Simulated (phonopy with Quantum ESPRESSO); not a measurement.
# Atomic motion in the optical modes of PbF₂

Fluorocronite (PbF₂), cubic, space group Fm3̄m (No. 225); a = 5.993 Å. The arrows show how the atoms move in two of the vibrations at the zone centre; half a period later all arrows turn round. Modes computed with PBE in Quantum ESPRESSO and phonopy from the forces in 1 × 1 × 1 supercells with displaced atoms (6 × 6 × 6 k-points for the unit cell).

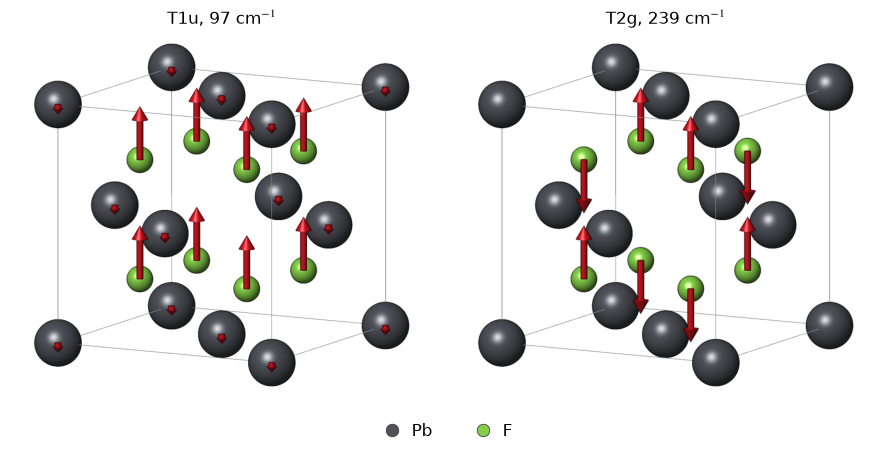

- The T1u mode at 97 cm⁻¹ is threefold, so the motion can also point elsewhere; in it F has 85 % of the kinetic energy.
- The T2g mode at 239 cm⁻¹ is threefold, so the motion can also point elsewhere; in it the Pb atom stays at rest and the F atoms move.

Run time: 65 s on 2 threads of Arm Neoverse V1, shared host (Quantum ESPRESSO, forces on displaced supercells, PBE, PbF2, 3 atoms, k-mesh 6×6×6, supercell 1×1×1).

[This study's Quantum ESPRESSO runs used version 7.5.]
